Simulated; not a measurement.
**CH₆FSi₂ radical: a spread of methods and bases**

Aim: run CH₆FSi₂ radical under a spread of inputs, and see what each costs and gives.

Method: the settings change from run to run; program: unnamed code, Gaussian basis.

## 1. The geometry

The geometry comes from an earlier relaxation with PBE0-D4 in a triple-zeta def2 set; it is a stationary point, not always the lowest conformer.

SMILES `F[SiH2]C[SiH2]`, 10 atoms, charge 0, spin multiplicity 2.

Atoms are counted from 1 here; the program's logs count them from 0.

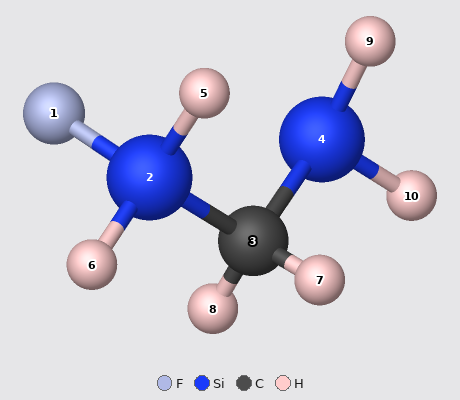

The geometry (fluorine light blue, silicon blue, carbon dark grey, hydrogen pink); atoms are numbered from 1 in the order of the file.

As a file:

```
atom    x (Å)    y (Å)    z (Å)
  F1  -2.1364   0.9524   0.2034
 Si2  -0.6014   1.1464   0.6231
  C3   0.2904  -0.4703   0.4489
 Si4   0.2057  -1.2547  -1.2579
  H5  -0.0148   2.1704  -0.2765
  H6  -0.5896   1.6311   2.0259
  H7   1.3470  -0.2903   0.6916
  H8  -0.0911  -1.1783   1.1917
  H9   0.6185  -0.2812  -2.3074
 H10   1.0547  -2.4768  -1.3400
```

## 2. B97M-V/def2-mTZVP

Options: high accuracy.

The input, in.yaml:

```yaml
crystal:
  periodic: [false, false, false]
  atoms:
    - {symbol: F, position_ang: [-2.136382, 0.952423, 0.203439]}
    - {symbol: Si, position_ang: [-0.601433, 1.146406, 0.623104]}
    - {symbol: C, position_ang: [0.290427, -0.470294, 0.448936]}
    - {symbol: Si, position_ang: [0.205739, -1.254740, -1.257950]}
    - {symbol: H, position_ang: [-0.014830, 2.170448, -0.276488]}
    - {symbol: H, position_ang: [-0.589608, 1.631107, 2.025871]}
    - {symbol: H, position_ang: [1.347043, -0.290253, 0.691646]}
    - {symbol: H, position_ang: [-0.091054, -1.178335, 1.191679]}
    - {symbol: H, position_ang: [0.618466, -0.281150, -2.307356]}
    - {symbol: H, position_ang: [1.054734, -2.476812, -1.339979]}
basis:
  gaussian: {orbitals: def2-mTZVP}
magnetization: {spin_polarized: true, initial_magnetization: 1}
hamiltonian: {xc: {name: B97M-V}}
accuracy: high
output: {forces: true}
```

Started as:

```sh
$ dft run in.yaml --threads 4 --pin off --events-out ev --progress --plain --max-ram 10444MiB
```

The program printed:

```text
Functional definition: B97M-V
  name "B97M-V"
  cite "Mardirossian & Head-Gordon, J. Chem. Phys. 142, 074111 (2015) doi:10.1063/1.4907719"
  cite "Becke, J. Chem. Phys. 107, 8554 (1997) doi:10.1063/1.475007"
  cite "Vydrov & Van Voorhis, J. Chem. Phys. 133, 244103 (2010) doi:10.1063/1.3521275"
  # Of w^i u^j: cxij and so on, Table III.
  parameter cx00 = 1.000
  parameter cx01 = 1.308
  parameter cx02 = 1.901
  parameter cx10 = 0.416
  parameter cx11 = 3.070
  parameter css00 = 1.000
  parameter css02 = -1.855
  parameter css10 = -5.668
  parameter css32 = -20.497
  parameter css42 = -20.364
  parameter cos00 = 1.000
  parameter cos01 = 1.573
  parameter cos03 = -6.298
  parameter cos10 = 2.535
  parameter cos32 = -6.427
  parameter b = 6.0
  parameter c = 0.01
  gx(w, u) = cx00 + cx01*u + cx02*u^2 + (cx10 + cx11*u)*w
  gss(w, u) = css00 + css02*u^2 + css10*w + (css32*w^3 + css42*w^4)*u^2
  gos(w, u) = cos00 + cos01*u + cos03*u^3 + cos10*w + cos32*w^3*u^2
  exchange = spin_sum(e_x_unif_s*gx(b97_w, b97_u_x))
  correlation = spin_sum(e_c_pw_mod_same_spin*gss(b97_w, b97_u_same))
      + integral(e_c_pw_mod_opposite_spin*gos(b97_w_opposite, b97_u_opposite)) + vv10(b, c)
2068 factors; integrals over basis functions are off by at most 6.6e-9 eV
mean field evaluation 1: about -19596.4673 eV, gradient 4.2e1 eV
mean field evaluation 2: about -19586.0328 eV, gradient 5.9e1 eV
mean field evaluation 4: about -19603.8287 eV, gradient 2.4e0 eV
mean field evaluation 8: about -19603.8509 eV, gradient 4.2e-2 eV
mean field evaluation 16: about -19603.8509 eV, gradient 2.2e-5 eV
mean field -19603.85089523 eV, -720.4282324323 hartree, gradient 4.3e-8 eV, S^2 0.752920; 0 other end points of the search recorded, 0 dependent functions left out
the calculation of the forces begins
reference -19603.85090215 eV, -720.4282326867 hartree; 25, 24 occupied and 75, 76 virtual orbitals, 2068 factors
Total energy: -19603.85090215 eV, -720.4282326867 hartree
Atom 0 at    -2.136382     0.952423     0.203439 Å, force    -0.016784    -0.010170    -0.016731 eV/Å
Atom 1 at    -0.601433     1.146406     0.623104 Å, force    -0.013638    -0.027191     0.029602 eV/Å
Atom 2 at     0.290427    -0.470294     0.448936 Å, force     0.016410     0.056652     0.051122 eV/Å
Atom 3 at     0.205739    -1.254740    -1.257950 Å, force    -0.122221    -0.048421     0.031510 eV/Å
Atom 4 at    -0.014830     2.170448    -0.276488 Å, force     0.012840     0.012646    -0.000872 eV/Å
Atom 5 at    -0.589608     1.631107     2.025871 Å, force     0.008631     0.022488     0.011575 eV/Å
Atom 6 at     1.347043    -0.290253     0.691646 Å, force    -0.099976    -0.077923     0.032765 eV/Å
Atom 7 at    -0.091054    -1.178335     1.191679 Å, force     0.104214     0.078165    -0.062853 eV/Å
Atom 8 at     0.618466    -0.281150    -2.307356 Å, force     0.045302     0.056264    -0.055520 eV/Å
Atom 9 at     1.054734    -2.476812    -1.339979 Å, force     0.065221    -0.062511    -0.020599 eV/Å
Dipole moment:     0.297302    -0.084043     0.206806 e Å
```

Run time: 34 s. Hardware: 4 threads of Arm Neoverse V2, shared host; peak memory 0.98 GiB.

Largest force 0.145 eV/Å, dipole 1.79 D, ⟨S²⟩ 0.753.

## 3. B97/cc-pVTZ-DK

Set apart from the defaults: density fitting with cc-pVTZ-jkfit, the search for lower states set to light.

in.yaml, as its differences from that of step 2:

```diff
@@ -14,6 +14,5 @@
 basis:
-  gaussian: {orbitals: def2-mTZVP}
+  gaussian: {orbitals: cc-pVTZ-DK, fitting: {mean_field: cc-pVTZ-jkfit}}
 magnetization: {spin_polarized: true, initial_magnetization: 1}
-hamiltonian: {xc: {name: B97M-V}}
-accuracy: high
-output: {forces: true}
+hamiltonian: {xc: {name: B97}}
+scf: {lower_state_search: light}
```

The command is unchanged.

The program printed:

```text
Functional definition: B97
  name "B97"
  cite "Becke, J. Chem. Phys. 107, 8554 (1997) doi:10.1063/1.475007"
  parameter cx = 0.1943
  parameter cx0 = 0.8094
  parameter cx1 = 0.5073
  parameter cx2 = 0.7481
  parameter css0 = 0.1737
  parameter css1 = 2.3487
  parameter css2 = -2.4868
  parameter cos0 = 0.9454
  parameter cos1 = 0.7471
  parameter cos2 = -4.5961
  exchange = spin_sum(e_x_unif_s*poly(b97_u_x, cx0, cx1, cx2)) + cx*exact_x
  correlation = spin_sum(e_c_pw_same_spin*poly(b97_u_same, css0, css1, css2))
      + integral(e_c_pw_opposite_spin*poly(b97_u_opposite, cos0, cos1, cos2))
580 factors; integrals over basis functions are off by at most 8.4e-1 eV
mean field evaluation 1: about -19635.3156 eV, gradient 4.0e1 eV
mean field evaluation 2: about -19629.2569 eV, gradient 5.3e1 eV
mean field evaluation 4: about -19641.8461 eV, gradient 2.1e0 eV
mean field evaluation 8: about -19641.8602 eV, gradient 3.2e-2 eV
mean field -19641.86021485 eV, -721.8250491649 hartree, gradient 4.5e-5 eV, S^2 0.751868; 0 other end points of the search recorded, 0 dependent functions left out
reference -19641.86024523 eV, -721.8250502810 hartree; 25, 24 occupied and 187, 188 virtual orbitals, 580 factors
Total energy: -19641.86024523 eV, -721.8250502810 hartree
Relativity: scalar
```

Run time: 6.5 s. Hardware: 4 threads of Arm Neoverse V2, shared host; peak memory 0.51 GiB.

⟨S²⟩ 0.752.

## 4. r2SCANh/aug-pcseg-2

This run has atoms shaken by 0.03 Å, density fitting with def2-universal-jkfit.

The input, in.yaml:

```yaml
crystal:
  periodic: [false, false, false]
  atoms:
    - {symbol: F, position_ang: [-2.181820, 0.963187, 0.176980]}
    - {symbol: Si, position_ang: [-0.680139, 1.172961, 0.616080]}
    - {symbol: C, position_ang: [0.326642, -0.464011, 0.458439]}
    - {symbol: Si, position_ang: [0.202491, -1.256084, -1.253246]}
    - {symbol: H, position_ang: [0.010150, 2.178205, -0.259151]}
    - {symbol: H, position_ang: [-0.611611, 1.648339, 1.995522]}
    - {symbol: H, position_ang: [1.351196, -0.255923, 0.740096]}
    - {symbol: H, position_ang: [-0.122186, -1.170065, 1.203954]}
    - {symbol: H, position_ang: [0.635347, -0.316579, -2.347749]}
    - {symbol: H, position_ang: [1.050774, -2.467153, -1.321409]}
basis:
  gaussian: {orbitals: aug-pcseg-2, fitting: {mean_field: def2-universal-jkfit}}
magnetization: {spin_polarized: true, initial_magnetization: 1}
hamiltonian: {xc: {name: r2SCANh}}
output: {forces: true}
```

Same command.

The program printed:

```text
Functional definition: r2SCANh
  name "r2SCANh"
  cite "Bursch, Neugebauer, Ehlert & Grimme, J. Chem. Phys. 156, 134105 (2022) doi:10.1063/5.0086040"
  cite "Furness, Kaplan, Ning, Perdew & Sun, J. Phys. Chem. Lett. 11, 8208 (2020) doi:10.1021/acs.jpclett.0c02405"
  cite "Furness, Kaplan, Ning, Perdew & Sun, J. Phys. Chem. Lett. 11, 9248 (2020) doi:10.1021/acs.jpclett.0c03077"
  parent r2scan
  parameter a = 0.1
  parameter k0 = 0.174
  parameter k1 = 0.065
  parameter a1 = 4.9479
  exchange = (1 - a)*r2scan_x(k0 = k0, k1 = k1, a1 = a1) + a*exact_x
  correlation = r2scan_c
516 factors; integrals over basis functions are off by at most 1.3e0 eV
mean field evaluation 1: about -19598.1623 eV, gradient 4.4e1 eV
mean field evaluation 2: about -19589.7537 eV, gradient 5.6e1 eV
mean field evaluation 4: about -19606.2638 eV, gradient 1.1e0 eV
mean field evaluation 8: about -19606.2704 eV, gradient 4.4e-2 eV
mean field evaluation 16: about -19606.2704 eV, gradient 3.2e-5 eV
mean field -19606.27038432 eV, -720.5171470162 hartree, gradient 3.2e-5 eV, S^2 0.754129; 0 other end points of the search recorded, 0 dependent functions left out
the calculation of the forces begins
reference -19606.27041439 eV, -720.5171481213 hartree; 25, 24 occupied and 305, 306 virtual orbitals, 516 factors
Total energy: -19606.27041439 eV, -720.5171481213 hartree
Atom 0 at    -2.181820     0.963187     0.176980 Å, force    -0.447194    -0.047990    -0.123598 eV/Å
Atom 1 at    -0.680139     1.172961     0.616080 Å, force     1.955314    -0.677070    -0.417798 eV/Å
Atom 2 at     0.326642    -0.464011     0.458439 Å, force    -1.846051     0.253067     0.268361 eV/Å
Atom 3 at     0.202491    -1.256084    -1.253246 Å, force     0.314529     0.334585     0.053856 eV/Å
Atom 4 at     0.010150     2.178205    -0.259151 Å, force    -0.423832    -0.137115     0.103286 eV/Å
Atom 5 at    -0.611611     1.648339     1.995522 Å, force    -0.234645     0.112182     0.347488 eV/Å
Atom 6 at     1.351196    -0.255923     0.740096 Å, force     0.311220     0.029745     0.078085 eV/Å
Atom 7 at    -0.122186    -1.170065     1.203954 Å, force     0.516844     0.434587    -0.519375 eV/Å
Atom 8 at     0.635347    -0.316579    -2.347749 Å, force    -0.146565    -0.144462     0.258619 eV/Å
Atom 9 at     1.050774    -2.467153    -1.321409 Å, force     0.000379    -0.157529    -0.048925 eV/Å
Dipole moment:     0.224365    -0.016649     0.215887 e Å
```

Run time: 14 s. Hardware: 4 threads of Arm Neoverse V2, shared host; peak memory 0.74 GiB.

Largest force 2.111 eV/Å, dipole 1.50 D, ⟨S²⟩ 0.754.

## 5. RPA/6-31G*

Set apart from the defaults: charge +1, multiplicity 1, correlated electrons set to outside_noble_gas, high accuracy.

The input, in.yaml:

```yaml
crystal:
  periodic: [false, false, false]
  atoms:
    - {symbol: F, position_ang: [-2.136382, 0.952423, 0.203439]}
    - {symbol: Si, position_ang: [-0.601433, 1.146406, 0.623104]}
    - {symbol: C, position_ang: [0.290427, -0.470294, 0.448936]}
    - {symbol: Si, position_ang: [0.205739, -1.254740, -1.257950]}
    - {symbol: H, position_ang: [-0.014830, 2.170448, -0.276488]}
    - {symbol: H, position_ang: [-0.589608, 1.631107, 2.025871]}
    - {symbol: H, position_ang: [1.347043, -0.290253, 0.691646]}
    - {symbol: H, position_ang: [-0.091054, -1.178335, 1.191679]}
    - {symbol: H, position_ang: [0.618466, -0.281150, -2.307356]}
    - {symbol: H, position_ang: [1.054734, -2.476812, -1.339979]}
basis:
  gaussian: {orbitals: "6-31G*"}
total_charge: 1
hamiltonian: {xc: {name: r2SCAN}}
correlation: {method: rpa, electrons: outside_noble_gas}
accuracy: high
```

The command is unchanged.

The program printed:

```text
Functional definition: r2SCAN
  name "r2SCAN"
  cite "Furness, Kaplan, Ning, Perdew & Sun, J. Phys. Chem. Lett. 11, 8208 (2020) doi:10.1021/acs.jpclett.0c02405"
  cite "Furness, Kaplan, Ning, Perdew & Sun, J. Phys. Chem. Lett. 11, 9248 (2020) doi:10.1021/acs.jpclett.0c03077"
  parent r2scan
  parameter k0 = 0.174
  parameter k1 = 0.065
  parameter a1 = 4.9479
  exchange = r2scan_x(k0 = k0, k1 = k1, a1 = a1)
  correlation = r2scan_c
1819 factors; integrals over basis functions are off by at most 3.9e-9 eV
mean field evaluation 1: about -19581.4975 eV, gradient 8.0e1 eV
mean field evaluation 2: about -19581.4778 eV, gradient 8.0e1 eV
mean field evaluation 4: about -19590.4341 eV, gradient 4.2e1 eV
mean field evaluation 8: about -19594.4388 eV, gradient 1.7e-1 eV
mean field evaluation 16: about -19594.4385 eV, gradient 1.5e-5 eV
mean field evaluation 32: about -19594.4118 eV, gradient 1.7e0 eV
mean field -19594.43852514 eV, -720.0823342113 hartree, gradient 2.5e-8 eV, S^2 0.000000; 1 other end points of the search recorded, 0 dependent functions left out
12 core orbitals not correlated: weight in the atoms' cores, before any rotation towards them, 1.000 or more for the frozen orbitals, at most 0.000 for the correlated occupied ones
reference -19546.98308256 eV, -718.3383788629 hartree; 12, 12 occupied and 56, 56 virtual orbitals, 1819 factors
Total energy: -19566.72360324 eV, -719.0638296174 hartree
```

Run time: 7 s. Hardware: 4 threads of Arm Neoverse V2, shared host; peak memory 0.33 GiB.

## 6. BHLYP/x2c-TZVPPall

Options: a point charge of 2.00 e beside it, D3(BJ) with three-body dispersion, high accuracy, the search for lower states set to off.

in.yaml, as its differences from that of step 5:

```diff
@@ -14,6 +14,6 @@
 basis:
-  gaussian: {orbitals: "6-31G*"}
-total_charge: 1
-hamiltonian: {xc: {name: r2SCAN}}
-correlation: {method: rpa, electrons: outside_noble_gas}
+  gaussian: {orbitals: x2c-TZVPPall, point_charges: [{charge: 2.00, position_ang: [5.550, 0.179, 0.589]}]}
+magnetization: {spin_polarized: true, initial_magnetization: 1}
+hamiltonian: {xc: {name: BHLYP}, dispersion: d3bjatm}
 accuracy: high
+scf: {lower_state_search: off}
```

Same command.

The program printed:

```text
Functional definition: BHLYP
  name "BHLYP"
  cite "Becke, J. Chem. Phys. 98, 1372 (1993) doi:10.1063/1.464304"
  cite "Becke, Phys. Rev. A 38, 3098 (1988) doi:10.1103/PhysRevA.38.3098"
  cite "Lee, Yang & Parr, Phys. Rev. B 37, 785 (1988) doi:10.1103/PhysRevB.37.785"
  parameter a = 0.5
  exchange = (1 - a)*b88_x + a*exact_x
  correlation = lyp_c
these checks for a lower state are left out or cut short: stability, starts, cluster_reference, orbital_swaps, neighbouring_geometries, increment
4003 factors; integrals over basis functions are off by at most 1.2e-8 eV
mean field evaluation 1: about -19638.9233 eV, gradient 3.4e1 eV
mean field evaluation 2: about -19639.0857 eV, gradient 3.4e1 eV
mean field evaluation 4: about -19643.6388 eV, gradient 1.5e0 eV
mean field evaluation 8: about -19643.7739 eV, gradient 5.4e-2 eV
mean field evaluation 16: about -19643.7739 eV, gradient 1.2e-4 eV
mean field -19643.77393178 eV, -721.8953769648 hartree, gradient 7.9e-8 eV, S^2 0.752318; 0 other end points of the search recorded, 0 dependent functions left out
reference -19643.77396319 eV, -721.8953781189 hartree; 25, 24 occupied and 205, 206 virtual orbitals, 4003 factors
Total energy: -19644.10881412 eV, -721.9076836637 hartree
Relativity: scalar
Checks for a lower state left out: stability, starts, cluster_reference, orbital_swaps, neighbouring_geometries, increment
```

Run time: 13 s. Hardware: 4 threads of Arm Neoverse V2, shared host; peak memory 1.4 GiB.

⟨S²⟩ 0.752.

## 7. RPA/cc-pVTZ

Options: atoms shaken by 0.08 Å.

The input, in.yaml:

```yaml
crystal:
  periodic: [false, false, false]
  atoms:
    - {symbol: F, position_ang: [-2.027026, 0.980791, 0.181751]}
    - {symbol: Si, position_ang: [-0.455831, 1.150748, 0.657937]}
    - {symbol: C, position_ang: [0.250266, -0.553699, 0.452979]}
    - {symbol: Si, position_ang: [0.302052, -1.247458, -1.404099]}
    - {symbol: H, position_ang: [0.122212, 2.142114, -0.225054]}
    - {symbol: H, position_ang: [-0.567350, 1.503830, 2.020735]}
    - {symbol: H, position_ang: [1.212900, -0.342961, 0.738854]}
    - {symbol: H, position_ang: [-0.207618, -1.092554, 1.162606]}
    - {symbol: H, position_ang: [0.482863, -0.369144, -2.326493]}
    - {symbol: H, position_ang: [0.934493, -2.476678, -1.247302]}
basis:
  gaussian: {orbitals: cc-pVTZ}
magnetization: {spin_polarized: true, initial_magnetization: 1}
hamiltonian: {xc: {name: HF}}
correlation: {method: rpa}
```

Launched as before.

The program printed:

```text
Functional definition: HF
  name "HF"
  cite "Fock, Z. Phys. 61, 126 (1930) doi:10.1007/BF01340294"
  parent pbe
  exchange = exact_x
  correlation = 0
1208 factors; integrals over basis functions are off by at most 1.3e-3 eV
mean field evaluation 1: about -19554.0613 eV, gradient 2.6e1 eV
mean field evaluation 2: about -19554.0769 eV, gradient 2.6e1 eV
mean field evaluation 4: about -19557.5309 eV, gradient 2.7e0 eV
mean field evaluation 8: about -19557.6078 eV, gradient 1.4e-1 eV
mean field -19557.60825488 eV, -718.7288467440 hartree, gradient 3.2e-6 eV, S^2 0.757284; 0 other end points of the search recorded, 0 dependent functions left out
12 core orbitals not correlated: weight in the atoms' cores, before any rotation towards them, 1.000 or more for the frozen orbitals, at most 0.000 for the correlated occupied ones
reference -19557.60825488 eV, -718.7288467440 hartree; 13, 12 occupied and 187, 188 virtual orbitals, 1208 factors
Total energy: -19580.10031241 eV, -719.5554146122 hartree
```

Run time: 3.4 s. Hardware: 4 threads of Arm Neoverse V2, shared host; peak memory 0.52 GiB.

⟨S²⟩ 0.757.

## 8. B2PLYP/6-31++G**

The input, in.yaml:

```yaml
crystal:
  periodic: [false, false, false]
  atoms:
    - {symbol: F, position_ang: [-2.136382, 0.952423, 0.203439]}
    - {symbol: Si, position_ang: [-0.601433, 1.146406, 0.623104]}
    - {symbol: C, position_ang: [0.290427, -0.470294, 0.448936]}
    - {symbol: Si, position_ang: [0.205739, -1.254740, -1.257950]}
    - {symbol: H, position_ang: [-0.014830, 2.170448, -0.276488]}
    - {symbol: H, position_ang: [-0.589608, 1.631107, 2.025871]}
    - {symbol: H, position_ang: [1.347043, -0.290253, 0.691646]}
    - {symbol: H, position_ang: [-0.091054, -1.178335, 1.191679]}
    - {symbol: H, position_ang: [0.618466, -0.281150, -2.307356]}
    - {symbol: H, position_ang: [1.054734, -2.476812, -1.339979]}
basis:
  gaussian: {orbitals: "6-31++G**"}
magnetization: {spin_polarized: true, initial_magnetization: 1}
hamiltonian: {xc: {name: B2PLYP}}
output: {forces: true}
```

The command is unchanged.

The program printed:

```text
Functional definition: B2PLYP
  name "B2PLYP"
  cite "Grimme, J. Chem. Phys. 124, 034108 (2006) doi:10.1063/1.2148954"
  cite "Becke, Phys. Rev. A 38, 3098 (1988) doi:10.1103/PhysRevA.38.3098"
  cite "Lee, Yang & Parr, Phys. Rev. B 37, 785 (1988) doi:10.1103/PhysRevB.37.785"
  parameter a = 0.53
  parameter c = 0.27
  exchange = (1 - a)*b88_x + a*exact_x
  correlation = (1 - c)*lyp_c + c*(mp2_os + mp2_ss)
1042 factors; integrals over basis functions are off by at most 1.3e-3 eV
mean field evaluation 1: about -19586.6471 eV, gradient 3.5e1 eV
mean field evaluation 2: about -19586.6810 eV, gradient 3.5e1 eV
mean field evaluation 4: about -19591.7418 eV, gradient 2.3e0 eV
mean field evaluation 8: about -19591.7702 eV, gradient 5.7e-2 eV
mean field evaluation 16: about -19591.7702 eV, gradient 4.7e-5 eV
mean field -19591.77021206 eV, -719.9842755145 hartree, gradient 4.5e-6 eV, S^2 0.751909; 0 other end points of the search recorded, 0 dependent functions left out
12 core orbitals not correlated: weight in the atoms' cores, before any rotation towards them, 1.000 or more for the frozen orbitals, at most 0.000 for the correlated occupied ones
reference -19591.77044610 eV, -719.9842841153 hartree; 13, 12 occupied and 95, 96 virtual orbitals, 1042 factors
second order -16.55165930 eV of doubles, -0.00000000 eV of singles
the calculation of the forces begins
Total energy: -19596.23939411 eV, -720.1485149255 hartree
Atom 0 at    -2.136382     0.952423     0.203439 Å, force    -0.998928    -0.120260    -0.277586 eV/Å
Atom 1 at    -0.601433     1.146406     0.623104 Å, force     0.928629     0.460312     0.375397 eV/Å
Atom 2 at     0.290427    -0.470294     0.448936 Å, force     0.110267    -0.067067     0.158963 eV/Å
Atom 3 at     0.205739    -1.254740    -1.257950 Å, force     0.061674    -0.172277    -0.330275 eV/Å
Atom 4 at    -0.014830     2.170448    -0.276488 Å, force    -0.054742    -0.073208     0.079489 eV/Å
Atom 5 at    -0.589608     1.631107     2.025871 Å, force    -0.003148    -0.026858    -0.117059 eV/Å
Atom 6 at     1.347043    -0.290253     0.691646 Å, force    -0.001450    -0.024125     0.025160 eV/Å
Atom 7 at    -0.091054    -1.178335     1.191679 Å, force     0.026133     0.003279     0.009317 eV/Å
Atom 8 at     0.618466    -0.281150    -2.307356 Å, force    -0.017543    -0.068795     0.073902 eV/Å
Atom 9 at     1.054734    -2.476812    -1.339979 Å, force    -0.050893     0.089000     0.002693 eV/Å
Dipole moment:     0.345999    -0.058561     0.194405 e Å
```

Run time: 7.5 s. Hardware: 4 threads of Arm Neoverse V2, shared host; peak memory 0.46 GiB.

Largest force 1.102 eV/Å, dipole 1.93 D, ⟨S²⟩ 0.752.

(Part 1 of 2 ends here.)
